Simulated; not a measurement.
# MoCl+ (triplet): from Hartree-Fock to the top rungs, def2-SVP

Aim: climb from Hartree-Fock through coupled cluster for MoCl+ (triplet) at one geometry and basis, and see what each rung misses.

The runs use an electronic-structure code, Gaussian basis; def2-SVP, core rule «outside noble gas», up to 9 orbitals frozen.

To be run: UHF; CCSD(T) on ROHF; CCSD(T) on UHF; CISD; CCSDT(Q) on ROHF; CCSDT(Q) on UHF.

8 further runs of the same task are left out: 5 for a known fault of the program, 3 set aside as unsound or not needed.

### Step 1. What is computed

The geometry is a PBE0/def2-TZVP stationary point (not a proven minimum) of the parent state, kept for this charge and spin. No spin-orbit coupling is included. Elements past krypton take def2 core potentials.

2 atoms, charge 1, spin multiplicity 3.

Atoms are counted from 1 here; the program's logs count them from 0.

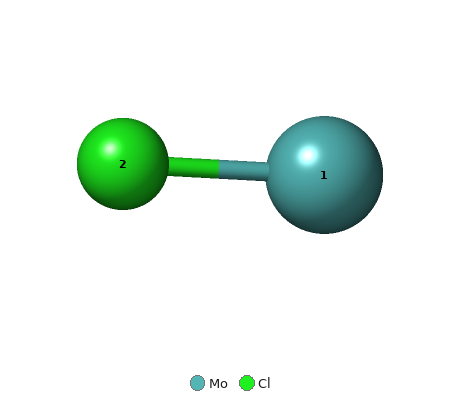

The geometry (molybdenum teal, chlorine green); atoms are numbered from 1 in the order of the file.

As a file:

```xyz
2
ClMo
Mo    0.0000    0.0000    0.0000
Cl    0.0000    0.0000    2.1652
```

In the tables R marks a restricted open-shell determinant and U an unrestricted one; energies count from the table's Hartree-Fock row.

### Step 2. UHF

File in.yaml:

```yaml
crystal:
  periodic: [false, false, false]
  atoms:
    - {symbol: Mo, position_ang: [0.000000, 0.000000, 0.000000]}
    - {symbol: Cl, position_ang: [0.000000, 0.000000, 2.165200]}
basis:
  gaussian: {orbitals: def2-SVP}
total_charge: 1
magnetization: {spin_polarized: true, initial_magnetization: 2}
hamiltonian: {xc: hf}
output: {orbitals: {seedname: orbitals}}
```

On the command line:

```
$ dft run in.yaml --threads 1 --pin off --events-out ev --progress --plain --max-ram 3968MiB --backend cpu
```

Log, cut to the lines that bear on the results:

```text
Functional definition: HF
  name "HF"
  cite "Fock, Z. Phys. 61, 126 (1930) doi:10.1007/BF01340294"
  parent pbe
[...]
485 factors; integrals over basis functions are off by at most 1.1e-3 eV
[...]
mean field -14329.87498639 eV, -526.6131926117 hartree, gradient 2.6e-6 eV, S^2 3.015371; 11 other end points of the search recorded, 0 dependent functions left out
reference -14329.87498639 eV, -526.6131926117 hartree; 16, 14 occupied and 33, 35 virtual orbitals, 485 factors
Total energy: -14329.87498639 eV, -526.6131926117 hartree
```

Run time: 4.7 s. Hardware: 1 thread of AMD EPYC 7R13, shared host.

From the report: ⟨S²⟩ of the determinant 3.015 (pure triplet: 2.00). The determinant is far from a pure spin state, so its energy mixes those of several spin states (harmless only where they are near-degenerate, as at dissociation).

### Step 3. CCSD(T) on ROHF

in.yaml, as its differences from that of step 2:

```diff
@@ -8,4 +8,3 @@
 total_charge: 1
-magnetization: {spin_polarized: true, initial_magnetization: 2}
-hamiltonian: {xc: hf}
-output: {orbitals: {seedname: orbitals}}
+magnetization: {spin_polarized: false, initial_magnetization: 2}
+correlation: {method: ccsd_t, electrons: outside_noble_gas}
```

Launched as before.

Log, cut to the lines that bear on the results:

```text
Functional definition: HF
  name "HF"
  cite "Fock, Z. Phys. 61, 126 (1930) doi:10.1007/BF01340294"
  parent pbe
[...]
485 factors; integrals over basis functions are off by at most 1.1e-3 eV
[...]
mean field -14328.91514023 eV, -526.5779189160 hartree, gradient 1.7e-9 eV, S^2 2.000000; 40 other end points of the search recorded, 0 dependent functions left out
[...]
determinant -14328.91514023 eV, -526.5779189160 hartree, with singles and doubles -14335.05048370 eV, -526.8033886298 hartree
determinant -14328.91408829 eV, -526.5778802579 hartree, with singles and doubles -14335.04507991 eV, -526.8031900441 hartree
determinant -14328.90464098 eV, -526.5775330756 hartree, with singles and doubles -14335.00223264 eV, -526.8016154358 hartree
determinant -14328.77148952 eV, -526.5726398495 hartree, with singles and doubles -14335.03508769 eV, -526.8028228368 hartree
[...]
determinant -14328.48086725 eV, -526.5619596785 hartree, with singles and doubles -14334.85876546 eV, -526.7963431143 hartree
determinant -14328.47559169 eV, -526.5617658052 hartree, with singles and doubles -14334.88875157 eV, -526.7974450838 hartree
determinant -14328.42360347 eV, -526.5598552730 hartree, with singles and doubles -14334.83977370 eV, -526.7956451802 hartree
unrestricted determinant -14329.87498639 eV, -526.6131926117 hartree, S^2 3.0154
9 core orbitals not correlated: weight in the atoms' cores, before any rotation towards them, 0.997 or more for the frozen orbitals, at most 0.002 for the correlated occupied ones
reference -14328.77148952 eV, -526.5726398495 hartree; 7, 5 occupied and 33, 35 virtual orbitals, 485 factors
second order -5.57004115 eV of doubles, -0.02193286 eV of singles
cycle   1  -6.32147875 eV  change    9.2e-7 eV  update   8.8e-6
perturbative correction -0.32841270 eV, -0.0120689442 hartree
Total energy: -14335.42138097 eV, -526.8170188531 hartree
```

Run time: 80 s. Hardware: 1 thread of AMD EPYC 7R13, shared host.

From the report: correlation -6.6499 eV; T1 0.057; largest double amplitude 0.10.

### Step 4. CCSD(T) on UHF

in.yaml, as its differences from that of step 3:

```diff
@@ -8,3 +8,3 @@
 total_charge: 1
-magnetization: {spin_polarized: false, initial_magnetization: 2}
+magnetization: {spin_polarized: true, initial_magnetization: 2}
 correlation: {method: ccsd_t, electrons: outside_noble_gas}
```

Same command.

Log, cut to the lines that bear on the results:

```text
Functional definition: HF
  name "HF"
  cite "Fock, Z. Phys. 61, 126 (1930) doi:10.1007/BF01340294"
  parent pbe
[...]
485 factors; integrals over basis functions are off by at most 1.1e-3 eV
[...]
mean field -14329.87498639 eV, -526.6131926117 hartree, gradient 1.9e-6 eV, S^2 3.015371; 54 other end points of the search recorded, 0 dependent functions left out
determinant -14329.87498639 eV, -526.6131926117 hartree, with singles and doubles -14335.89599002 eV, -526.8344604138 hartree
determinant -14329.66987979 eV, -526.6056550833 hartree, with singles and doubles -14335.82075452 eV, -526.8316955603 hartree
determinant -14329.59411807 eV, -526.6028708913 hartree, with singles and doubles -14335.82764841 eV, -526.8319489062 hartree
determinant -14329.59305753 eV, -526.6028319174 hartree, with singles and doubles -14335.81090226 eV, -526.8313334963 hartree
[...]
determinant -14329.34995937 eV, -526.5938982246 hartree, with singles and doubles -14336.15595299 eV, -526.8440138769 hartree
determinant -14329.30165437 eV, -526.5921230487 hartree, with singles and doubles -14336.15299803 eV, -526.8439052840 hartree
determinant -14329.15699288 eV, -526.5868068368 hartree, with singles and doubles -14336.10827259 eV, -526.8422616546 hartree
9 core orbitals not correlated: weight in the atoms' cores, before any rotation towards them, 0.996 or more for the frozen orbitals, at most 0.003 for the correlated occupied ones
reference -14329.87498639 eV, -526.6131926117 hartree; 7, 5 occupied and 33, 35 virtual orbitals, 485 factors
second order -5.25437852 eV of doubles, -0.00000000 eV of singles
cycle   1  -6.40097237 eV  change    7.6e-7 eV  update   4.1e-6
perturbative correction -0.55139722 eV, -0.0202634740 hartree
WARN: the results are in doubt because among natural orbitals the method converges to other amplitudes
Total energy: -14336.82735598 eV, -526.8686874815 hartree
In doubt: among natural orbitals the method converges to other amplitudes
```

It took 46 s on 1 thread of AMD EPYC 7R13, shared host.

From the report: ⟨S²⟩ of the determinant 3.015 (pure triplet: 2.00); correlation -6.9524 eV; T1 0.025; largest double amplitude 0.41. The determinant is far from a pure spin state, so its energy mixes those of several spin states (harmless only where they are near-degenerate, as at dissociation). Mind the lines of doubt at the end of the log.

### Step 5. CISD

File in.yaml:

```yaml
crystal:
  periodic: [false, false, false]
  atoms:
    - {symbol: Mo, position_ang: [0.000000, 0.000000, 0.000000]}
    - {symbol: Cl, position_ang: [0.000000, 0.000000, 2.165200]}
basis:
  gaussian: {orbitals: def2-SVP}
total_charge: 1
magnetization: {spin_polarized: false, initial_magnetization: 2}
correlation: {active_space: {ras: {orbitals: [5, 2, 33], electrons: 12, max_holes: 2, max_particles: 2}, fixed_orbitals: true}}
```

Same command.

Log, cut to the lines that bear on the results:

```text
Functional definition: HF
  name "HF"
  cite "Fock, Z. Phys. 61, 126 (1930) doi:10.1007/BF01340294"
  parent pbe
[...]
485 factors; integrals over basis functions are off by at most 1.1e-3 eV
[...]
mean field -14328.91514023 eV, -526.5779189160 hartree, gradient 1.7e-9 eV, S^2 2.000000; 27 other end points of the search recorded, 0 dependent functions left out
reference -14328.91514023 eV, -526.5779189160 hartree; 16, 14 occupied and 33, 35 virtual orbitals, 485 factors
state -14334.59191841 eV, -526.7865366661 hartree
Total energy: -14334.59191841 eV, -526.7865366661 hartree
```

It took 13 s on 1 thread of AMD EPYC 7R13, shared host.

From the report: 120,206 determinants.

(Part 1 of 2 ends here.)
